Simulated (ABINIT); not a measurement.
# SnTe (F-43m) in ABINIT: notebook, part 2 of 2

ABINIT 10.8.3 (patched build). The steps go on from the part before.

**4. Equation of state, PBEsol**

run.abi reads:

```
ndtset 7
getwfk -1
scalecart1 3*0.9795861087
scalecart2 3*0.9864848297
scalecart3 3*0.9932883884
scalecart4 3*1.0000000000
scalecart5 3*1.0066227096
scalecart6 3*1.0131594038
scalecart7 3*1.0196128224

pp_dirpath "./"
pseudos "Te.GGA_PBE-JTH.xml, Sn.GGA_PBE-JTH.xml"

acell 3*1.0 Angstrom
rprim
     0.0000000000     3.6111460000     3.6111460000
     3.6111460000     0.0000000000     3.6111460000
     3.6111460000     3.6111460000     0.0000000000
ntypat 2
znucl 52 50
natom 2
typat 1 2
xred
     0.2500000000     0.2500000000     0.2500000000
     0.0000000000     0.0000000000     0.0000000000

ecut 22.0
pawecutdg 44.0
pawxcdev 0

kptopt 1
ngkpt 7 7 7
nshiftk 1
shiftk 0.0 0.0 0.0

ixc -116133

nband 14
occopt 3
tsmear 0.05 eV

nstep 100
tolvrs 1.0e-9

iomode 3
prtwf 1
prtden 0
prteig 0
prtebands 0
enunit 1
```

Potentials or basis: JTH PAW PBE v2.0.

Launch:

```sh
> abinit run.abi > log 2>&1
```

run.abo:

```text
.Version 10.8.3 of ABINIT
 DATASET    1 : space group F-4 3 m (#216); Bravais cF (face-center cubic)
================================================================================
 Values of the parameters that define the memory need for DATASET  1.
     intxc =       0    ionmov =       0      iscf =      17    lmnmax =      18
     lnmax =       6     mgfft =      40  mpssoang =       3    mqgrid =    3001
     natom =       2  nloc_mem =       2    nspden =       1   nspinor =       1
    nsppol =       1      nsym =      24    n1xccc =       1    ntypat =       2
    occopt =       3   xclevel =       2
       mpw =        2958          nfft =       64000          nkpt =          20
 PAW method is used; the additional fine FFT grid is defined by:
   mgfftf=        60    nfftf =    216000
================================================================================
================================================================================
[... 71 lines left out ...]
 DATASET    7 : space group F-4 3 m (#216); Bravais cF (face-center cubic)
================================================================================
 Values of the parameters that define the memory need for DATASET  7.
     intxc =       0    ionmov =       0      iscf =      17    lmnmax =      18
     lnmax =       6     mgfft =      45  mpssoang =       3    mqgrid =    3001
     natom =       2  nloc_mem =       2    nspden =       1   nspinor =       1
    nsppol =       1      nsym =      24    n1xccc =       1    ntypat =       2
    occopt =       3   xclevel =       2
       mpw =        3347          nfft =       91125          nkpt =          20
 PAW method is used; the additional fine FFT grid is defined by:
   mgfftf=        60    nfftf =    216000
================================================================================
================================================================================

--------------------------------------------------------------------------------
------------- Echo of variables that govern the present computation ------------
--------------------------------------------------------------------------------
 -outvars: echo values of preprocessed input variables --------
            acell      1.8897261259E+00  1.8897261259E+00  1.8897261259E+00 Bohr
              amu      1.27600000E+02  1.18710000E+02
             ecut      2.20000000E+01 Hartree
[... 151 lines left out ...]

   2.71771569E+03                                ecore*ucvol(ha*bohr**3)
--------------------------------------------------------------------------------

================================================================================

--- !BeginCycle
iteration_state: {dtset: 1, }
solver: {iscf: 17, nstep: 100, nline: 4, wfoptalg: 10, }
tolerances: {tolvrs: 1.00E-09, }
...
[... 1196 lines left out ...]
-Cartesian components of stress tensor (GPa)         [Pressure= -2.4854E+00 GPa]
- sigma(1 1)=  2.48540199E+00  sigma(3 2)=  0.00000000E+00
- sigma(2 2)=  2.48540199E+00  sigma(3 1)=  0.00000000E+00
- sigma(3 3)=  2.48540199E+00  sigma(2 1)=  0.00000000E+00

== END DATASET(S) ==============================================================
================================================================================

 -outvars: echo values of variables after computation  --------
            acell      1.8897261259E+00  1.8897261259E+00  1.8897261259E+00 Bohr
           etotal1    -7.8045816097E+01
           etotal2    -7.8045741177E+01
           etotal3    -7.8045447992E+01
           etotal4    -7.8044956799E+01
           etotal5    -7.8044281165E+01
           etotal6    -7.8043439916E+01
           etotal7    -7.8042442652E+01
            fcart1     7.1798318496E-49 -1.5734488797E-31 -7.1798318496E-49
                      -7.1798318496E-49  1.5734488797E-31  7.1798318496E-49
            fcart2    -0.0000000000E+00 -0.0000000000E+00 -0.0000000000E+00
                      -0.0000000000E+00 -0.0000000000E+00 -0.0000000000E+00
            fcart3    -1.2413946913E-30 -1.2413946913E-30  3.7241840738E-30
                       1.2413946913E-30  1.2413946913E-30 -3.7241840738E-30
            fcart4    -0.0000000000E+00 -0.0000000000E+00 -0.0000000000E+00
                      -0.0000000000E+00 -0.0000000000E+00 -0.0000000000E+00
            fcart5     1.2632301425E-30  1.2632301425E-30 -3.7896904275E-30
                      -1.2632301425E-30 -1.2632301425E-30  3.7896904275E-30
[... 38 lines left out ...]
                       0.0000000000E+00  0.0000000000E+00  0.0000000000E+00
           xangst1     1.7687142290E+00  1.7687142290E+00  1.7687142290E+00
                       0.0000000000E+00  0.0000000000E+00  0.0000000000E+00
           xangst2     1.7811703734E+00  1.7811703734E+00  1.7811703734E+00
                       0.0000000000E+00  0.0000000000E+00  0.0000000000E+00
           xangst3     1.7934546953E+00  1.7934546953E+00  1.7934546953E+00
                       0.0000000000E+00  0.0000000000E+00  0.0000000000E+00
           xangst4     1.8055730000E+00  1.8055730000E+00  1.8055730000E+00
                       0.0000000000E+00  0.0000000000E+00  0.0000000000E+00
           xangst5     1.8175307856E+00  1.8175307856E+00  1.8175307856E+00
                       0.0000000000E+00  0.0000000000E+00  0.0000000000E+00
           xangst6     1.8293332642E+00  1.8293332642E+00  1.8293332642E+00
                       0.0000000000E+00  0.0000000000E+00  0.0000000000E+00
           xangst7     1.8409853826E+00  1.8409853826E+00  1.8409853826E+00
                       0.0000000000E+00  0.0000000000E+00  0.0000000000E+00
             xred      2.5000000000E-01  2.5000000000E-01  2.5000000000E-01
                       0.0000000000E+00  0.0000000000E+00  0.0000000000E+00
 Calculation completed.
```

Wall time 5.7 min (1 thread of Intel Xeon Platinum 8259CL at 2.50GHz (Skylake/Cascade Lake), shared host); peak memory 0.2 GiB.

Results:

```
Equilibrium volume : 44.42 Å³/atom (rough: see the caveat)
Bulk modulus       : 25 GPa (rough)
```

Energy against volume, from the lowest point:
```
volume (Å³/atom)  energy (meV/atom)
          44.265               0.00
          45.207               1.02
          46.149               5.01
          47.091              11.69
          48.033              20.88
          48.974              32.33
          49.916              45.90
```

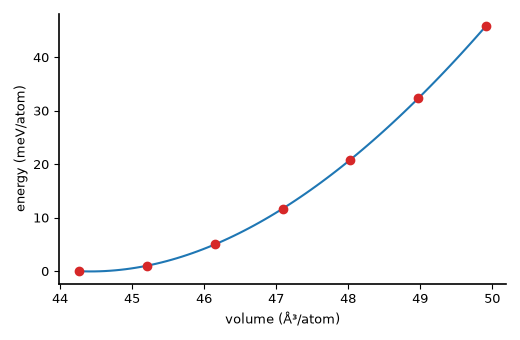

E(V) and its fit.

Caveat: pressures at fixed basis lie under the slope of the energies; the fit and the pressures disagree, or the minimum lies at the end of the range; the PAW data sets were made with another functional, which shifts forces and pressure a little. Spin-orbit coupling is left out, which matters for the levels of Te.
